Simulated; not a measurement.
AlFe: geometry relaxation (part 1 of 2)

- system: AlFe (Pm-3m, 2 atoms in the cell)
- method: DFT PBE, scalar-relativistic, plane waves, PAW, spin-polarised

The structure derives from an entry of the Crystallography Open Database. It belongs to a series of runs on one base structure; here: structure reported for this formula (Pm-3m, No. 221). Figures and captions count atoms from 1; the log counts them from 0 in places.

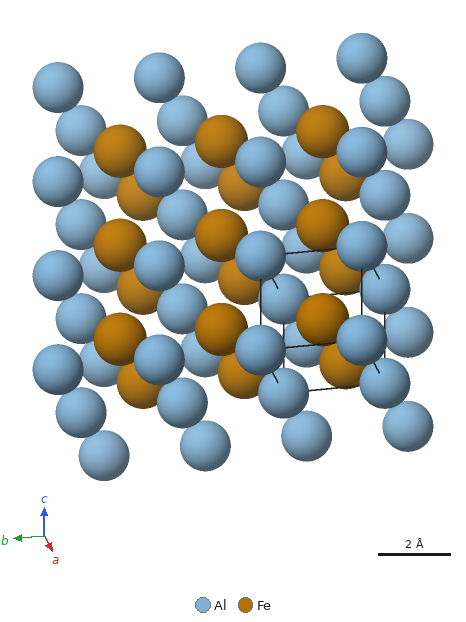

The structure as given in the input (spheres-only view of the cell of the calculation, repeated 2 × 3 × 3, seen at an oblique angle).

The input:
```yaml
crystal:
  lattice:
    - [2.91, 0.0, 0.0]
    - [0.0, 2.91, 0.0]
    - [0.0, 0.0, 2.91]
  atoms:
    - { symbol: Al, position: [0.0, 0.0, 0.0] }
    - { symbol: Fe, position: [0.5, 0.5, 0.5], spin: 0.85 }
basis:
  ecutwfc: 420
kpoints:
  mp_grid: { grid: [6, 6, 6] }
hamiltonian:
  xc: pbe
scf:
  occupations: { method: gaussian, width: 0.1 }
  lower_state_search: "off"
output:
  forces: true
  stress: true
  eigenvalues: true
  populations: true
magnetization:
  spin_polarized: true
relax:
  adjacent_minimum: "off"
  f_tol: 0.04
  max_steps: 70
  cell: { stress_tol: 0.4 }
```

Command:
```bash
dft run input.yaml --threads 1 --pin off --max-ram 2560MiB --backend cpu --events-out ev --progress --plain --runs-dir out
```

The program's output:
```
Engine: dft, aarch64-unknown-linux-gnu
Pseudopotentials: kind: paw
Pseudopotential: Al, paw, valence charge 3, recommended cutoff 420 eV (normal), Al.paw
Pseudopotential: Fe, paw, valence charge 16, recommended cutoff 420 eV (normal), Fe.paw
Functional definition: PBE
  parameter kappa = 0.804
  parameter beta = 0.06672455060314922
  exchange = pbe_x(kappa = kappa, mu = beta*pi^2/3)
  correlation = pbe_c(beta = beta)
Crystal: 2 atoms, lattice volume = 24.642 Å³
Basis set: ecut = 420 eV, 461 PW (Γ), exchange–correlation on 40×40×40 points (8 copies of the dense FFT grid, shifted against one another)
Bands: 14, of which v1, the nominal top of the filled ones, is band 10 counted from 1 (9 counted from 0)
Symmetry: 48 space group operations
Space group: Pm-3m (ITA 221), of the structure as read, at distance tolerance 2.9e-5 Å
Magnetic group: BNS 221.92 (UNI 1594), of the structure as read, at distance tolerance 2.9e-5 Å
k-points: 20 of 216
Non-local potential: Al, projectors of the file, l = 0: 2, l = 1: 2, l = 2: 1
Non-local potential: Fe, projectors of the file, l = 0: 3, l = 1: 2, l = 2: 3, l = 3: 1
PAW form: soft (Blöchl's): semilocal exchange-correlation on the pseudo side does not see the compensation charge
PAW one-centre angular grid: Al, 110 points (default); XC on 64 Gauss nodes
PAW one-centre angular grid: Fe, 590 points (default); XC on 64 Gauss nodes
Initial density: superposition of atomic densities (chi_scale 0.1, normalization cell)
Starting moments: Σ|m| = 0.85 μB on 1 of 2 sites
Initial wavefunctions: pseudopotential atomic-orbital guess
Functional: x = pbe(κ = 0.804, μ = 0.2195149727645171), c = pbe(β = 0.06672455060314922)
SCF iter   1: F=—  HF=-5018.864260 eV  |F-HF|=—  |Δ(HF+E_count)|=         —  Δρ=2.71e-2 (↑2.71e-2 ↓2.55e-2)  dr2=7.32e-1  dr2_m=2.61e-2  M=0.648 μB ∫|m|=0.733 μB  β_m=0.30  ethr=3.10e-3  ⟨swp⟩=4.2  Hψ=2634  notcnv=0
preconditioner: auto → none  [metal: Δε(μ)=0.034 eV  Ē_g=7.800 eV  σ=0.100 eV  W_gap=0.19  n_scr=6 (ndim 8)  ℏωp=24.8 eV  f_vac=0.000  D(μ)=2.51/eV (n_scr^D=26)  sad-step TF]
SCF iter   2: F=—  HF=-5018.761554 eV  |F-HF|=—  |Δ(HF+E_count)|=   1.03e-1  Δρ=2.59e-2 (↑2.59e-2 ↓1.72e-2)  dr2=2.83e-1  dr2_m=1.14e-2  M=0.709 μB ∫|m|=0.781 μB  β_m=1.00  ethr=3.10e-3  ⟨swp⟩=2.0  Hψ=1051  notcnv=0  defer=8
SCF iter   3: F=—  HF=-5018.679540 eV  |F-HF|=—  |Δ(HF+E_count)|=   8.20e-2  Δρ=1.21e-2 (↑1.21e-2 ↓1.13e-2)  dr2=1.09e-1  dr2_m=8.04e-4  M=0.708 μB ∫|m|=0.806 μB  β_m=1.00  ethr=1.49e-3  ⟨swp⟩=2.0  Hψ=718  notcnv=0  defer=8
SCF iter   4: F=—  HF=-5018.615613 eV  |F-HF|=—  |Δ(HF+E_count)|=   6.39e-2  Δρ=2.22e-3 (↑2.22e-3 ↓2.17e-3)  dr2=1.44e-3  dr2_m=6.37e-4  M=0.728 μB ∫|m|=0.828 μB  β_m=1.00  ethr=5.74e-4  ⟨swp⟩=2.0  Hψ=952  notcnv=0  defer=8
SCF iter   5: F=—  HF=-5018.617356 eV  |F-HF|=—  |Δ(HF+E_count)|=   1.74e-3  Δρ=1.42e-3 (↑1.04e-3 ↓1.42e-3)  dr2=1.29e-3  dr2_m=6.11e-5  M=0.735 μB ∫|m|=0.834 μB  β_m=1.00  ethr=7.59e-6  ⟨swp⟩=2.0  Hψ=950  notcnv=0  defer=8
SCF iter   6: F=—  HF=-5018.618886 eV  |F-HF|=—  |Δ(HF+E_count)|=   1.53e-3  Δρ=2.38e-4 (↑2.38e-4 ↓1.64e-4)  dr2=1.72e-6  dr2_m=8.23e-6  M=0.736 μB ∫|m|=0.835 μB  β_m=0.30  ethr=6.79e-6  ⟨swp⟩=1.4  Hψ=599  notcnv=0  defer=8
Mixer restart at iter 6: flushing history
spin-set hold released at iteration 6 (site moments contracting): the magnetisation degrees of freedom join the quasi-Newton model from the next iteration; the mixer history was flushed
SCF iter   7: F=—  HF=-5018.620167 eV  |F-HF|=—  |Δ(HF+E_count)|=   1.28e-3  Δρ=3.62e-4 (↑2.65e-4 ↓3.62e-4)  dr2=7.07e-6  dr2_m=2.00e-5  M=0.738 μB ∫|m|=0.837 μB  β_m=0.65  ethr=9.03e-9  ⟨swp⟩=2.2  Hψ=960  notcnv=0  defer=8
SCF iter   8: F=—  HF=-5018.621977 eV  |F-HF|=—  |Δ(HF+E_count)|=   1.81e-3  Δρ=1.60e-3 (↑1.60e-3 ↓1.54e-3)  dr2=1.98e-3  dr2_m=5.59e-6  M=0.741 μB ∫|m|=0.839 μB  β_m=0.43  ethr=9.03e-9  ⟨swp⟩=3.4  Hψ=1312  notcnv=0  defer=8
SCF iter   9: F=—  HF=-5018.621713 eV  |F-HF|=—  |Δ(HF+E_count)|=   2.64e-4  Δρ=4.22e-4 (↑1.87e-4 ↓4.22e-4)  dr2=2.12e-5  dr2_m=1.85e-5  M=0.744 μB ∫|m|=0.841 μB  β_m=0.56  ethr=9.03e-9  ⟨swp⟩=3.1  Hψ=1302  notcnv=0  defer=8
SCF iter  10: F=—  HF=-5018.621744 eV  |F-HF|=—  |Δ(HF+E_count)|=   3.10e-5  Δρ=1.05e-4 (↑6.39e-5 ↓1.05e-4)  dr2=3.07e-7  dr2_m=1.58e-6  M=0.744 μB ∫|m|=0.841 μB  β_m=0.78  ethr=9.03e-9  ⟨swp⟩=2.0  Hψ=953  notcnv=0  defer=8
SCF iter  11: F=—  HF=-5018.621746 eV  |F-HF|=—  |Δ(HF+E_count)|=   1.41e-6  Δρ=1.49e-5 (↑1.17e-5 ↓1.49e-5)  dr2=1.36e-7  dr2_m=3.72e-9  M=0.744 μB ∫|m|=0.841 μB  β_m=0.85  ethr=5.26e-10  ⟨swp⟩=5.7  Hψ=2498  notcnv=0
iter 12 did not close the SCF: its close was put off until two iterations running show no level that it waits for move by more than its bar (scf_convergence_deferred on its scf_iter line)
SCF iter  12: F=-5018.621746 eV  HF=-5018.621746 eV  |F-HF|=6.09e-11  |Δ(HF+E_count)|=   9.40e-9  Δρ=1.01e-6 (↑1.01e-6 ↓8.79e-7)  dr2=1.99e-10  dr2_m=1.18e-10  M=0.744 μB ∫|m|=0.841 μB  β_m=0.87  ethr=5.26e-10  ⟨swp⟩=3.3  Hψ=1528  notcnv=0
SCF iter  13: F=-5018.621746 eV  HF=-5018.621746 eV  |F-HF|=2.55e-11  |Δ(HF+E_count)|=  3.35e-10  Δρ=4.02e-7 (↑1.89e-7 ↓4.02e-7)  dr2=3.79e-11  dr2_m=8.40e-12  M=0.744 μB ∫|m|=0.841 μB  ethr=1.04e-12  ⟨swp⟩=1.1  Hψ=1649  notcnv=0
SCF 1 converged in 13 iterations: F = -5018.621746 eV  dr2 = 3.79e-11
  greatest PAW one-centre occupation: 1.001 electrons in one spin orbital (limit 2), on the Fe atom at site 1 (counted from 0), in its partial waves of l = 1
relax step   1: F+E_penalty+E_count = -5018.62174555 eV  Δ(F+E_penalty+E_count) = +0.000e0 eV  max|allowed force component| = 1.629e-29 eV/Å  Δτ_max = 0.0000 Å  P = -5.960 GPa  Ω = 24.642 Å³  (13 SCF iters, dr2 threshold 1.00e-7 eV, accepted)
Crystal: 2 atoms, lattice volume = 24.036 Å³
Initial density: handed on by an earlier stage of this run
Starting moments: Σ|m| = 0.85 μB on 1 of 2 sites; this step starts from the density that it was given
Initial wavefunctions: those handed on with the density
iter 1 solved again at ethr=2.80e-5 eV; its pass at ethr=3.10e-3 eV (dr2=5.32e-3 eV) is discarded
SCF iter   1: F=—  HF=-5018.637961 eV  |F-HF|=—  |Δ(HF+E_count)|=         —  Δρ=3.04e-3 (↑3.04e-3 ↓2.17e-3)  dr2=4.77e-3  dr2_m=5.08e-5  M=0.743 μB ∫|m|=0.833 μB  β_m=0.30  ethr=2.80e-5  ⟨swp⟩=1.0  Hψ=3399  notcnv=0
preconditioner: auto → none  [metal: Δε(μ)=0.082 eV  Ē_g=7.811 eV  σ=0.100 eV  W_gap=0.43  n_scr=6 (ndim 8)  ℏωp=25.1 eV  f_vac=0.000  D(μ)=1.81/eV (n_scr^D=18)]
SCF iter   2: F=—  HF=-5018.638049 eV  |F-HF|=—  |Δ(HF+E_count)|=   8.84e-5  Δρ=3.31e-3 (↑1.95e-3 ↓3.31e-3)  dr2=5.88e-3  dr2_m=1.22e-4  M=0.735 μB ∫|m|=0.827 μB  β_m=0.21  ethr=2.51e-5  ⟨swp⟩=2.2  Hψ=884  notcnv=0
SCF iter   3: F=—  HF=-5018.637250 eV  |F-HF|=—  |Δ(HF+E_count)|=   7.99e-4  Δρ=6.66e-4 (↑6.66e-4 ↓5.24e-4)  dr2=1.06e-4  dr2_m=4.93e-5  M=0.739 μB ∫|m|=0.830 μB  β_m=0.53  ethr=2.51e-5  ⟨swp⟩=2.0  Hψ=653  notcnv=0
SCF iter   4: F=—  HF=-5018.637173 eV  |F-HF|=—  |Δ(HF+E_count)|=   7.65e-5  Δρ=2.95e-4 (↑5.02e-5 ↓2.95e-4)  dr2=1.38e-5  dr2_m=5.77e-6  M=0.738 μB ∫|m|=0.828 μB  β_m=0.77  ethr=5.57e-7  ⟨swp⟩=2.0  Hψ=771  notcnv=0
SCF iter   5: F=—  HF=-5018.637174 eV  |F-HF|=—  |Δ(HF+E_count)|=   1.01e-6  Δρ=1.58e-4 (↑3.81e-5 ↓1.58e-4)  dr2=7.25e-6  dr2_m=8.47e-7  M=0.738 μB ∫|m|=0.828 μB  β_m=0.88  ethr=7.29e-8  ⟨swp⟩=1.0  Hψ=563  notcnv=0
SCF iter   6: F=—  HF=-5018.637174 eV  |F-HF|=—  |Δ(HF+E_count)|=   6.99e-7  Δρ=3.40e-5 (↑3.40e-5 ↓1.85e-5)  dr2=5.57e-7  dr2_m=1.37e-8  M=0.738 μB ∫|m|=0.827 μB  β_m=0.94  ethr=3.82e-8  ⟨swp⟩=1.7  Hψ=655  notcnv=0
SCF iter   7: F=-5018.637174 eV  HF=-5018.637174 eV  |F-HF|=4.16e-8  |Δ(HF+E_count)|=   4.79e-8  Δρ=9.13e-6 (↑9.13e-6 ↓6.66e-6)  dr2=3.95e-8  dr2_m=3.69e-10  M=0.738 μB ∫|m|=0.827 μB  ethr=1.05e-9  ⟨swp⟩=4.1  Hψ=1986  notcnv=0
SCF 2 converged in 7 iterations: F = -5018.637174 eV  dr2 = 3.95e-8
relax step   2: F+E_penalty+E_count = -5018.63717357 eV  Δ(F+E_penalty+E_count) = -1.543e-2 eV  max|allowed force component| = 3.238e-30 eV/Å  Δτ_max = 0.0000 Å  P = -1.967 GPa  Ω = 24.036 Å³  energy of the carried Pulay correction = +2.710e-4 eV  (7 SCF iters, dr2 threshold 2.00e-7 eV, accepted)
Crystal: 2 atoms, lattice volume = 23.748 Å³
iter 1 solved again at ethr=5.72e-6 eV; its pass at ethr=3.10e-3 eV (dr2=1.09e-3 eV) is discarded
SCF iter   1: F=—  HF=-5018.639167 eV  |F-HF|=—  |Δ(HF+E_count)|=         —  Δρ=1.50e-3 (↑1.50e-3 ↓1.04e-3)  dr2=1.12e-3  dr2_m=1.40e-5  M=0.737 μB ∫|m|=0.824 μB  β_m=0.30  ethr=5.72e-6  ⟨swp⟩=1.8  Hψ=3368  notcnv=0
preconditioner: auto → none  [metal: Δε(μ)=0.085 eV  Ē_g=7.896 eV  σ=0.100 eV  W_gap=0.44  n_scr=6 (ndim 8)  ℏωp=25.3 eV  f_vac=0.000  D(μ)=1.84/eV (n_scr^D=18)]
SCF iter   2: F=—  HF=-5018.639191 eV  |F-HF|=—  |Δ(HF+E_count)|=   2.40e-5  Δρ=1.69e-3 (↑8.95e-4 ↓1.69e-3)  dr2=1.39e-3  dr2_m=4.20e-5  M=0.732 μB ∫|m|=0.820 μB  β_m=0.22  ethr=5.72e-6  ⟨swp⟩=2.3  Hψ=799  notcnv=0
SCF iter   3: F=—  HF=-5018.639000 eV  |F-HF|=—  |Δ(HF+E_count)|=   1.91e-4  Δρ=3.60e-4 (↑3.60e-4 ↓3.06e-4)  dr2=2.56e-5  dr2_m=1.71e-5  M=0.735 μB ∫|m|=0.822 μB  β_m=0.48  ethr=5.72e-6  ⟨swp⟩=2.1  Hψ=658  notcnv=0
SCF iter   4: F=—  HF=-5018.638985 eV  |F-HF|=—  |Δ(HF+E_count)|=   1.54e-5  Δρ=1.69e-4 (↑5.29e-5 ↓1.69e-4)  dr2=3.41e-6  dr2_m=2.50e-6  M=0.734 μB ∫|m|=0.820 μB  β_m=0.78  ethr=1.35e-7  ⟨swp⟩=2.0  Hψ=770  notcnv=0
SCF iter   5: F=—  HF=-5018.638985 eV  |F-HF|=—  |Δ(HF+E_count)|=   3.22e-7  Δρ=3.77e-5 (↑5.38e-6 ↓3.77e-5)  dr2=2.59e-7  dr2_m=8.24e-8  M=0.734 μB ∫|m|=0.820 μB  β_m=0.87  ethr=1.79e-8  ⟨swp⟩=1.5  Hψ=631  notcnv=0
SCF iter   6: F=-5018.638985 eV  HF=-5018.638985 eV  |F-HF|=6.74e-8  |Δ(HF+E_count)|=   5.54e-9  Δρ=1.15e-5 (↑1.15e-5 ↓8.31e-6)  dr2=8.74e-8  dr2_m=9.87e-10  M=0.734 μB ∫|m|=0.820 μB  ethr=1.05e-9  ⟨swp⟩=4.6  Hψ=2179  notcnv=0
SCF 3 converged in 6 iterations: F = -5018.638985 eV  dr2 = 8.74e-8
relax step   3: F+E_penalty+E_count = -5018.63898520 eV  Δ(F+E_penalty+E_count) = -1.812e-3 eV  max|allowed force component| = 9.450e-30 eV/Å  Δτ_max = 0.0000 Å  P = +0.115 GPa  Ω = 23.748 Å³  energy of the carried Pulay correction = +4.020e-4 eV  (6 SCF iters, dr2 threshold 2.00e-7 eV, accepted)
Initial wavefunctions: pseudopotential atomic-orbital guess (no wavefunctions were taken with the density)
iter 1 solved again at ethr=1.19e-8 eV; its pass at ethr=3.10e-3 eV (dr2=2.25e-6 eV) is discarded
```

The PBE cell relaxation behind this (2 atoms in its input) needed 5.2 s on one thread of Arm Neoverse V1, with a peak memory of 0.27 GiB. The host was shared with other jobs. The program was a development build.
